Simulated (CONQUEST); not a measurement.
**Run report: MoS₂, converge calculation**

The run: converge calculation of MoS₂ (slab, 12 atoms in the cell). Method and program: Kohn-Sham DFT of a periodic cell, PBEsol, PseudoDojo NC PBEsol, no spin polarisation (CONQUEST 1.3).

The structure derives from a Materials Project entry. It belongs to a series of runs on one base structure; here: grid_cutoff = 300.

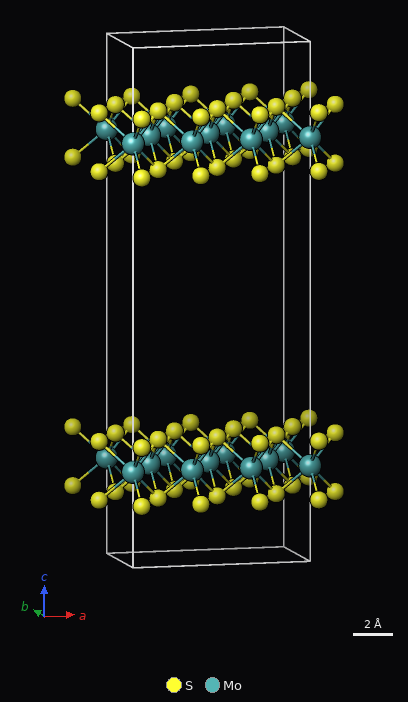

**Figure 1.** The structure as given in the input (ball-and-stick view of the 3 × 1 repeat of the cell, with the vacuum cut short, seen slightly off an axis; bonded neighbours outside the cell are drawn too). Near neighbours in the crystal (not all of them lie inside the picture): S has 3 Mo at 2.41 Å; Mo has 6 S at 2.41 Å.

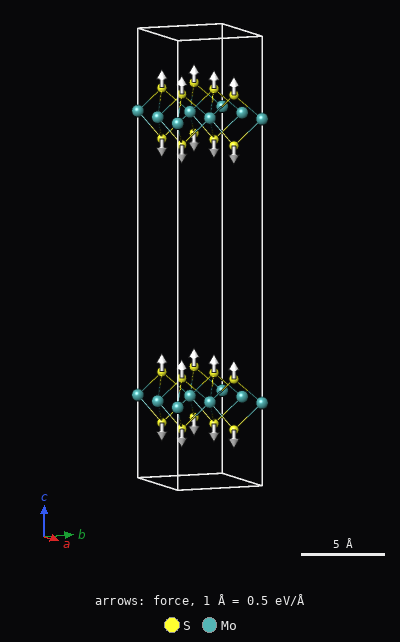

**Figure 2.** Forces on the atoms as white arrows (ball-and-stick view of the 2 × 1 repeat of the cell, with the vacuum cut short, seen slightly off an axis); the smallest are left out. The largest act on S5, S6, S7, S8 (0.59 eV/Å); S1, S2, S11, S12 (0.58 eV/Å). Atoms are counted from 1 in the order of the input and aren't labelled in the picture. The geometry is not a stationary point of this energy.

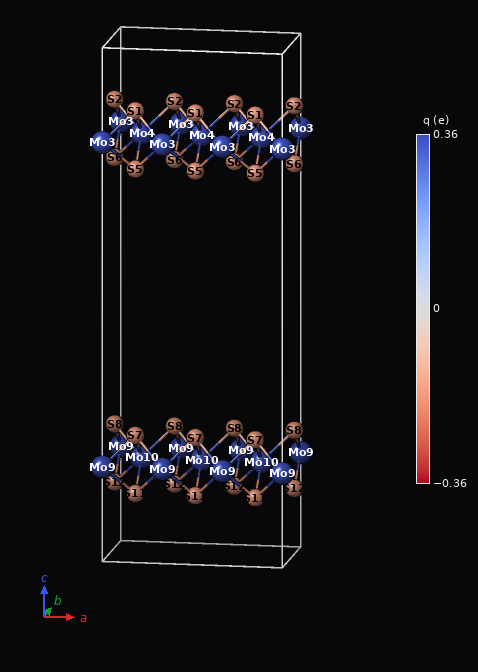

**Figure 3.** Mulliken charges, as the colour of each atom (ball-and-stick view of the 3 × 1 repeat of the cell, with the vacuum cut short, seen slightly off an axis; atoms are numbered from 1 in the order of the input). By element: S −0.17 and Mo +0.35 e.

The input that produced these results follows, with the program's output.

## Input file
```
IO.Title MoS2
IO.Coordinates coords.dat
IO.FractionalAtomicCoords T
IO.Iprint 2
IO.Iprint_init 1
General.NumberOfSpecies 2
General.PseudopotentialType hamann
AtomMove.TypeOfRun static
AtomMove.FullStress T
Grid.GridCutoff 300
DM.SolutionMethod diagon
Diag.MPMesh T
Diag.GammaCentred T
Diag.MPMeshX 6
Diag.MPMeshY 4
Diag.MPMeshZ 1
Diag.kT 0.00183747
minE.SCTolerance 1e-6
SC.MaxIters 100
IO.AtomChargeOutput T
SC.KerkerPreCondition T
SC.KerkerFactor 0.3
SC.LinearMixingFactor 0.3
%block ChemicalSpeciesLabel
1 32.070 S
2 95.940 Mo
%endblock
```

Command:
```bash
OMP_NUM_THREADS=1 Conquest
```

## Output
```
Simulation cell dimensions:     6.0171 a0 x    10.4220 a0 x    66.9667 a0

      Atomic coordinates (a0)
         Atom         X         Y         Z  Species
            1    3.0086    1.7370   52.7938        1
            2   -0.0000    6.9480   52.7938        1
            3    0.0000    0.0000   49.8622        2
            4    3.0086    5.2110   49.8622        2
            5    3.0086    1.7370   46.9306        1
            6   -0.0000    6.9480   46.9306        1
            7    3.0086    1.7370   20.0361        1
            8   -0.0000    6.9480   20.0361        1
            9    0.0000    0.0000   17.1045        2
           10    3.0086    5.2110   17.1045        2
           11    3.0086    1.7370   14.1729        1
           12   -0.0000    6.9480   14.1729        1

         Monkhorst-Pack mesh:   6 x   4 x   1 gamma-centred
        This calculation includes non-local pseudopotentials,
         with a maximum core radius of      7.91802317

    Job title: MoS2
    Job to be run: static calculation

    Ground state search:
      Support functions represented with PAO basis
      1:1 PAO to SF mapping
      Non-spin-polarised electrons
      Solving for the K matrix using diagonalisation
      Using Fermi-Dirac smearing

    Integration grid size:     48 x   96 x  540

    Integration grid spacing:  0.125 a0 x 0.109 a0 x 0.124 a0

    Number of species:  2
    --------------------------------------------------------
    |   #  mass (au)  Charge (e)  SF Rad (a0)  NSF  Label  |
    --------------------------------------------------------
    |   1     32.070       6.000        6.268    9  S      |
    |   2     95.940      14.000        8.148   13  Mo     |
    --------------------------------------------------------
          SCF tolerance:                 0.00000100
          SCF iterations:               100

    LibXC version:  6. 2. 2
    Using the GGA functional Perdew, Burke & Ernzerhof SOL
    Using the GGA functional Perdew, Burke & Ernzerhof SOL

           radial cut-off to be used is taken to be max PAO cut-off radius for this species:    6.083497

           greatest ang. mom. for making density from PAOs:  2

           radial cut-off to be used is taken to be max PAO cut-off radius for this species:    7.918023

           greatest ang. mom. for making density from PAOs:  2
    Minimum blocs/proc is    38880. Maximum blocs/proc is    38880
    set_atom_dens: In set_atomic_density, electrons :     104.000000000000
 matrix_size & matrix_size_padH =          124         124

    Screened ion int: energy:    -289.233215014730 Ha

    new_SC_potl: Starting.  Tolerance:  0.10000E-05

    PulayMixSC: Starting Pulay mixing, A_up =  0.300 A_dn =  0.300
    PulayMixSC: Spin non-polarised calculation.
    PulayMixSC: with Kerker preconditioning, q0 =  0.300
          Harris-Foulkes Energy            :      -369.702894600971888 Ha
          (TS=0 as O(N) or entropic contribution is negligible)
          DFT Total Energy                 :      -368.604544432720786 Ha
          Total number of electrons        :       103.999999999995964
    PulayMixSC: Pulay iteration     1 residual:              0.35392E-02
          Harris-Foulkes Energy            :      -369.567263250933991 Ha
          (TS=0 as O(N) or entropic contribution is negligible)
          DFT Total Energy                 :      -369.022357239722169 Ha
          Total number of electrons        :       104.000024230818980
    PulayMixSC: Pulay iteration     2 residual:              0.25369E-02
          Harris-Foulkes Energy            :      -369.440126771945472 Ha
          (TS=0 as O(N) or entropic contribution is negligible)
          DFT Total Energy                 :      -369.425946514286125 Ha
          Total number of electrons        :       104.000081128634349
    PulayMixSC: Pulay iteration     3 residual:              0.69185E-03
          Harris-Foulkes Energy            :      -369.457064168858551 Ha
          (TS=0 as O(N) or entropic contribution is negligible)
          DFT Total Energy                 :      -369.362640611453685 Ha
          Total number of electrons        :       104.000066612285991
    PulayMixSC: Pulay iteration     4 residual:              0.10707E-02
          Harris-Foulkes Energy            :      -369.436156771769220 Ha
          (TS=0 as O(N) or entropic contribution is negligible)
          DFT Total Energy                 :      -369.430635569793480 Ha
          Total number of electrons        :       104.000091185610472
    PulayMixSC: Pulay iteration     5 residual:              0.21467E-03
          Harris-Foulkes Energy            :      -369.435242283075866 Ha
          (TS=0 as O(N) or entropic contribution is negligible)
          DFT Total Energy                 :      -369.434987225376744 Ha
          Total number of electrons        :       104.000084337408197
    PulayMixSC: Pulay iteration     6 residual:              0.48961E-04
          Harris-Foulkes Energy            :      -369.435239840375345 Ha
          (TS=0 as O(N) or entropic contribution is negligible)
          DFT Total Energy                 :      -369.435017729743322 Ha
          Total number of electrons        :       104.000084761790077
    PulayMixSC: Pulay iteration     7 residual:              0.46265E-04
          Harris-Foulkes Energy            :      -369.435221672926730 Ha
          (TS=0 as O(N) or entropic contribution is negligible)
          DFT Total Energy                 :      -369.435232402661427 Ha
          Total number of electrons        :       104.000085595425332
    PulayMixSC: Pulay iteration     8 residual:              0.10411E-04
          Harris-Foulkes Energy            :      -369.435223966002809 Ha
          (TS=0 as O(N) or entropic contribution is negligible)
          DFT Total Energy                 :      -369.435231653482901 Ha
          Total number of electrons        :       104.000085529861565
    PulayMixSC: Pulay iteration     9 residual:              0.89664E-05
          Harris-Foulkes Energy            :      -369.435230474376226 Ha
          (TS=0 as O(N) or entropic contribution is negligible)
          DFT Total Energy                 :      -369.435235019066226 Ha
          Total number of electrons        :       104.000085129453765
    PulayMixSC: Pulay iteration    10 residual:              0.60382E-05
          Harris-Foulkes Energy            :      -369.435233073669565 Ha
          (TS=0 as O(N) or entropic contribution is negligible)
          DFT Total Energy                 :      -369.435236172579835 Ha
          Total number of electrons        :       104.000084942881358
    PulayMixSC: Pulay iteration    11 residual:              0.47553E-05
          Harris-Foulkes Energy            :      -369.435235451652431 Ha
          (TS=0 as O(N) or entropic contribution is negligible)
          DFT Total Energy                 :      -369.435236853154493 Ha
          Total number of electrons        :       104.000085020233968
    PulayMixSC: Pulay iteration    12 residual:              0.34155E-05
          Harris-Foulkes Energy            :      -369.435236103393663 Ha
          (TS=0 as O(N) or entropic contribution is negligible)
          DFT Total Energy                 :      -369.435236974814700 Ha
          Total number of electrons        :       104.000085088605402
    PulayMixSC: Pulay iteration    13 residual:              0.29934E-05
          Harris-Foulkes Energy            :      -369.435236995759624 Ha
          (TS=0 as O(N) or entropic contribution is negligible)
          DFT Total Energy                 :      -369.435237095144885 Ha
          Total number of electrons        :       104.000085157703538
    PulayMixSC: Pulay iteration    14 residual:              0.16060E-05
          Harris-Foulkes Energy            :      -369.435237030488565 Ha
          (TS=0 as O(N) or entropic contribution is negligible)
          DFT Total Energy                 :      -369.435237097065055 Ha
          Total number of electrons        :       104.000085164709958
    PulayMixSC: Pulay iteration    15 residual:              0.12784E-05
          Harris-Foulkes Energy            :      -369.435236952215632 Ha
          (TS=0 as O(N) or entropic contribution is negligible)
          DFT Total Energy                 :      -369.435237080456886 Ha
          Total number of electrons        :       104.000085180469881
    PulayMixSC: Pulay iteration    16 residual:              0.10319E-05
          Harris-Foulkes Energy            :      -369.435236895708215 Ha
          (TS=0 as O(N) or entropic contribution is negligible)
          DFT Total Energy                 :      -369.435237082362448 Ha
          Total number of electrons        :       104.000085174831057
    PulayMixSC: Pulay iteration    17 residual:              0.90008E-06
    PulayMixSC: Reached SCF tolerance of  0.90008E-06 after     17 iterations
      | Number of electrons      =       104.000085
      |* band energy as 2Tr[K.H] =       -84.968666333947866 Ha
      |  screened ion-ion energy =      -289.233215014729751 Ha
      |  Ha correction           =         4.047805066689862 Ha
      |  XC correction           =         0.718837654559634 Ha
      |* Harris-Foulkes energy   =      -369.435236895708215 Ha
      |* DFT total energy        =      -369.435237082362448 Ha
      |  estimated accuracy      =         0.000000186654233 Ha

    force: Forces on atoms (Ha/a0)
    force:  Atom   X              Y              Z
    force:     1   0.0000000030  -0.0000289986   0.0113534947
    force:     2   0.0000000032  -0.0000289988   0.0113534947
    force:     3  -0.0000000069   0.0000087148  -0.0001100648
    force:     4  -0.0000000069   0.0000087148  -0.0001100648
    force:     5   0.0000000030  -0.0000655082  -0.0114169487
    force:     6   0.0000000032  -0.0000655084  -0.0114169487
    force:     7   0.0000000030  -0.0000655082   0.0114169487
    force:     8   0.0000000032  -0.0000655084   0.0114169487
    force:     9  -0.0000000069   0.0000087148   0.0001100648
    force:    10  -0.0000000069   0.0000087148   0.0001100648
    force:    11   0.0000000031  -0.0000289986  -0.0113534947
    force:    12   0.0000000032  -0.0000289988  -0.0113534947

    force: Maximum force :        0.01141695(Ha/a0) on atom         5 in z direction
    force: Force Residual:        0.00929634 Ha/a0
    force: Total stress:          0.08916265    -0.00000019     0.00000000 GPa
                            -0.00000024     0.10317643    -0.00000000
                            -0.00000000    -0.00000000    -1.87237784
    force: Average pressure:      0.56001292 GPa

    force: Finished force
    get_E_and_F: Change in energy during last step of electronic optimisation:  0.56507E-07

    BIBLIOGRAPHY: Please consider citing the following references in the conquest.bib file

    CONQUEST:         Bowler2002pt, Miyazaki2004, Nakata2020
    Basis:            Bowler2019
    DM:               Bowler:2006xr
    Pseudopotentials: Hamann2013, Bowler2019
    XC references from LibXC:
```

## File coords.dat
```
    6.0171262413     0.0000000000     0.0000000000
    0.0000000000    10.4219683659     0.0000000000
    0.0000000000     0.0000000000    66.9666970400
12
  0.4999999950   0.1666666650   0.7883582950 1 T T T
  0.9999999950   0.6666666650   0.7883582950 1 T T T
  0.0000000000   0.0000000000   0.7445816190 2 T T T
  0.5000000000   0.5000000000   0.7445816190 2 T T T
  0.4999999950   0.1666666650   0.7008049430 1 T T T
  0.9999999950   0.6666666650   0.7008049430 1 T T T
  0.4999999950   0.1666666650   0.2991950570 1 T T T
  0.9999999950   0.6666666650   0.2991950570 1 T T T
  0.0000000000   0.0000000000   0.2554183810 2 T T T
  0.5000000000   0.5000000000   0.2554183810 2 T T T
  0.4999999950   0.1666666650   0.2116417050 1 T T T
  0.9999999950   0.6666666650   0.2116417050 1 T T T
```

## Results in brief

```json
{"quantity": "outcome", "value": "converged"}
{"quantity": "electrons treated", "value": "104"}
{"quantity": "free energy", "value": "−10052.8449 eV"}
{"quantity": "Fermi energy of the self-consistent step", "value": "−5.029 eV"}
{"quantity": "gap on the k-point mesh", "value": "1.36 eV"}
{"quantity": "largest force (length of the vector)", "value": "0.587 eV/Å"}
{"quantity": "hardware", "value": "1 thread of AMD EPYC (Zen 3), 189 GiB of memory available, shared host"}
{"quantity": "wall time", "value": "15 min"}
{"quantity": "peak memory", "value": "4.2 GiB"}
```

## Notes

Points of doubt noted for this run: small atomic basis.
